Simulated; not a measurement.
# Zone-centre vibrations of AgBr

AgBr, cubic, space group F4̄3m (No. 216); a = 6.029 Å. The modes were computed with LDA by linear response (a plane-wave cutoff of 1170 eV and 8 × 8 × 8 k-points), at the computed lattice constants. Each line is drawn with a width of 4 cm⁻¹, chosen for the plot; the lines are those of transverse modes, and the longitudinal ones of polar modes lie higher.

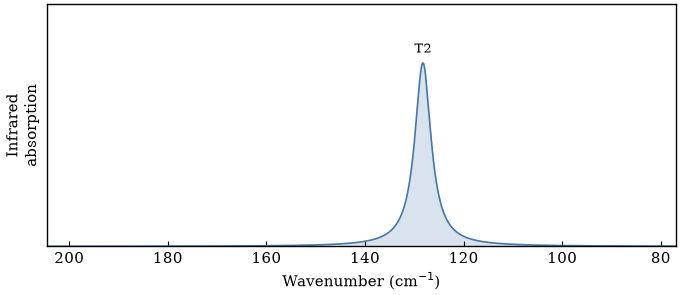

With two atoms in the primitive cell there are 3 optical modes. The two transverse ones lie at 128.3 cm⁻¹; the longitudinal one is lifted by its electric field. The vibrations raise the dielectric constant from 5.32 (electrons alone) to 7.28. By the Lyddane–Sachs–Teller relation the longitudinal partner of the single infrared mode then lies at 150 cm⁻¹.

AgBr normally takes another structure (Fm3̄m).

Measured cost: 84 min on 4 threads of Intel Xeon at 2.50GHz (Skylake/Cascade Lake), shared host (DFPT phonons and dynamical quadrupoles, LDA, AgBr, 2 atoms, k-mesh 8×8×8, cutoff 1170.1 eV).
